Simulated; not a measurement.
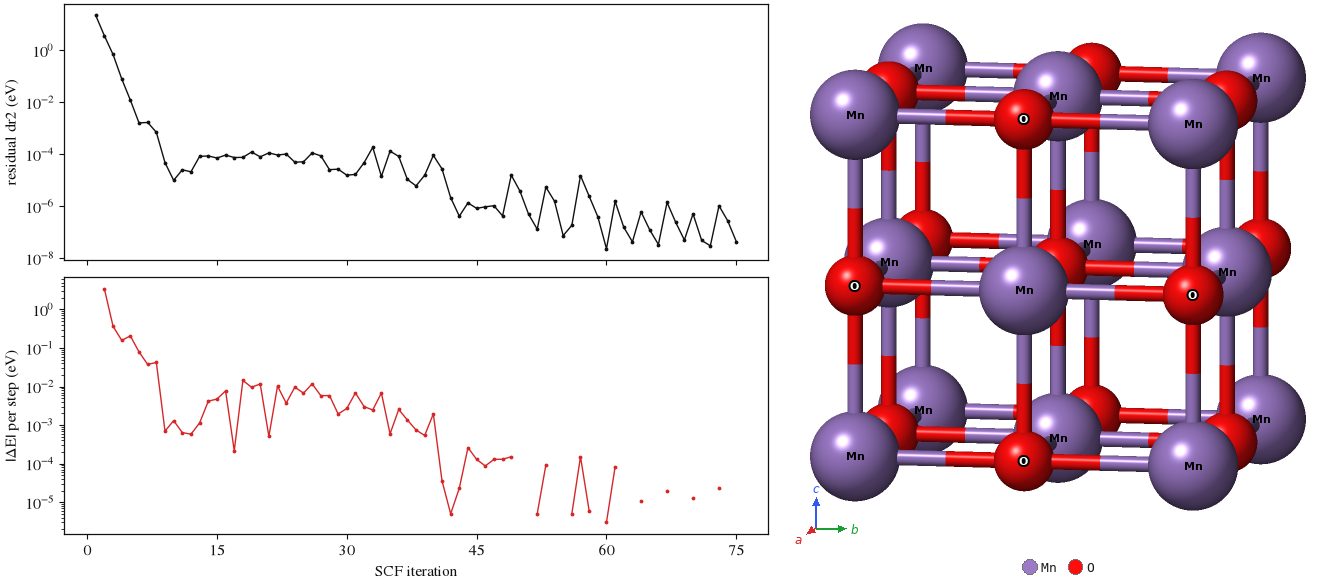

Beside the plot: the structure in its conventional cell.

The plot shows the SCF iterations of a calculation: density residual dr2, step-to-step change of the Harris–Foulkes energy. Energy differences below 3 × 10⁻⁶ eV aren't drawn.

Program: an electronic-structure code.

```
crystal:
  lattice:
    - [4.4464, 0.0, 0.0]
    - [0.0, 4.4464, 0.0]
    - [0.0, 0.0, 4.4464]
  atoms:
    - { symbol: Mn, position: [0.0, 0.0, 0.0], spin: 4.5, spin_axis: [-2.921, -1.135, 3.229] }
    - { symbol: Mn, position: [0.0, 0.5, 0.5], spin: 4.5, spin_axis: [0.872, -3.653, 2.479] }
    - { symbol: Mn, position: [0.5, 0.0, 0.5], spin: 4.5, spin_axis: [2.594, -3.665, -0.304] }
    - { symbol: Mn, position: [0.5, 0.5, 0.0], spin: 4.501, spin_axis: [-3.781, -2.112, -1.224] }
    - { symbol: O, position: [0.0, 0.0, 0.5] }
    - { symbol: O, position: [0.0, 0.5, 0.0] }
    - { symbol: O, position: [0.5, 0.0, 0.0] }
    - { symbol: O, position: [0.5, 0.5, 0.5] }
hamiltonian:
  xc: pbe
  pseudopotentials: { kind: paw }
  hubbard: { sites: [{ species: Mn, l: d, u_eff: 3.9 }] }
  noncollinear_xc: multicollinear
basis:
  ecutwfc: 420
kpoints:
  mp_grid: { grid: [3, 3, 3] }
scf:
  occupations: { method: fermi_dirac, width: 0.03 }
  lower_state_search: "off"
  max_iter: 150
output:
  forces: true
  stress: true
  write_density: true
  write_potential: true
  elf: true
  volumetric_format: npy
magnetization:
  noncollinear: true
```

Command:
```bash
dft run input.yaml --threads 4 --pin off --max-ram 9216MiB --backend cpu --events-out ev --progress --plain --runs-dir out
```

Question: How did this run end?

Answer: It was still iterating, at step 75, when the time limit ended it. The residual wanders between about 3 × 10⁻⁸ and 1.5 × 10⁻⁶ over the last 15 steps, with no lasting fall. After iteration 37 the program gave up density mixing and went on by direct minimisation of the free energy. The program keeps the magnetisation out of the quasi-Newton mixer until iteration 6 and then restarts the mixer with it.

Question: What is the residual at the start and at the end?

Answer: It starts near 20 and ends near 4 × 10⁻⁸ eV.

Run time: the run behind this (8 atoms in its input) was stopped at its time limit after 15 min of wall time on 4 threads of Arm Neoverse N1, with a peak memory of 1.3 GiB. The host was shared, and the program was a development build.
